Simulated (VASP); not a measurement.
# Infrared lines of CaSe

CaSe, cubic, space group Fm3̄m (No. 225); a = 5.801 Å. Zone-centre modes computed with LDA in VASP (12 × 12 × 12 k-points), at the computed lattice constants. Each line is drawn with a width of 12 cm⁻¹, chosen for the plot; the lines are those of transverse modes, and the longitudinal ones of polar modes lie higher.

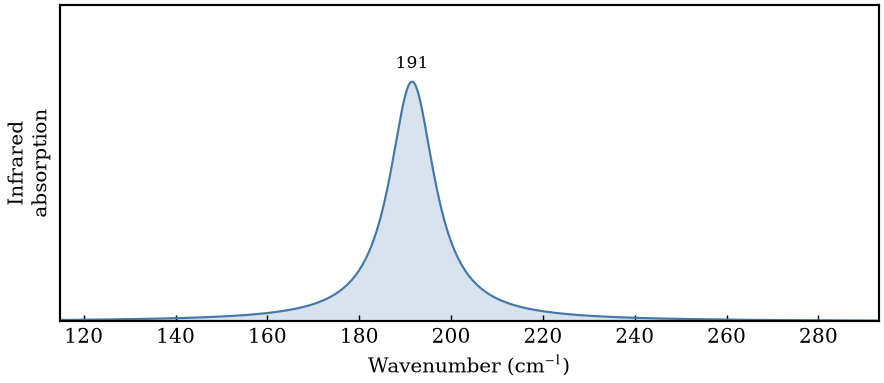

With two atoms in the primitive cell there are 3 optical modes. The two transverse ones lie at 191.5 cm⁻¹; the longitudinal one is lifted by its electric field.

Cost of the run (VASP, DFPT phonons and dielectric response, LDA, CaSe, 2 atoms, k-mesh 12×12×12, cutoff 500 eV): 3.2 min of wall time on 4 MPI ranks of Intel Xeon 6975P-C (Granite Rapids), shared host.
